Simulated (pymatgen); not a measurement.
# Neutron powder lines of LaIr₂Si₂

LaIr₂Si₂, tetragonal, space group P4/nmm (No. 129), with a = 4.208 Å and c = 9.957 Å (computed by DFT). This is a computed pattern, not a measured one: kinematic neutron intensities for neutrons of 1.5402 Å from 5° to 60°, with the atoms at rest, nuclear scattering alone. Lines under 1 % of the strongest are left out.

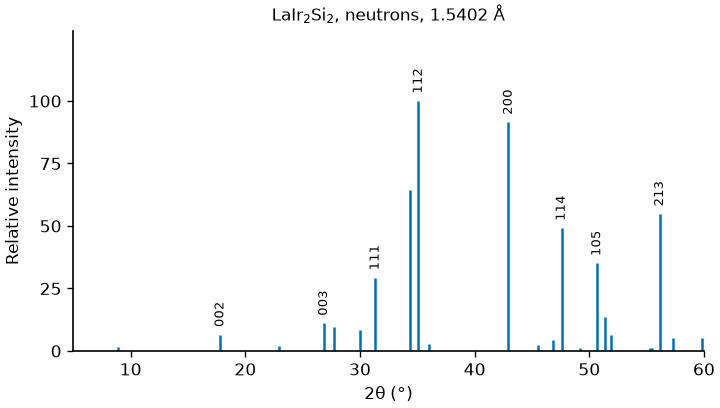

The highest line, (112), stands at 2θ = 35.10° (d = 2.554 Å). The next strongest, (200) at 42.95°, reaches 92 % of it. Seven lines reach a fifth of the strongest: (111), (103), (112), (200), (114), (105) and (213). The first line, (001) at 8.87°, comes from the widest-spaced planes that reflect noticeably, 9.957 Å apart.

The nine strongest lines:

```
2θ (°)  d (Å)  hkl  planes  relative intensity
 26.83  3.319  003       2                  11
 31.35  2.851  111       8                  29
 34.38  2.606  103       8                  64
 35.10  2.554  112       8                 100
 42.95  2.104  200       4                  92
 47.58  1.909  114       8                  49
 50.66  1.800  105       8                  35
 51.37  1.777  203       8                  14
 56.13  1.637  213      16                  55
```

Run time: 1.4 s on 1 thread of Arm Neoverse V1, shared host (pymatgen, neutron powder pattern, LaSi2Ir2).
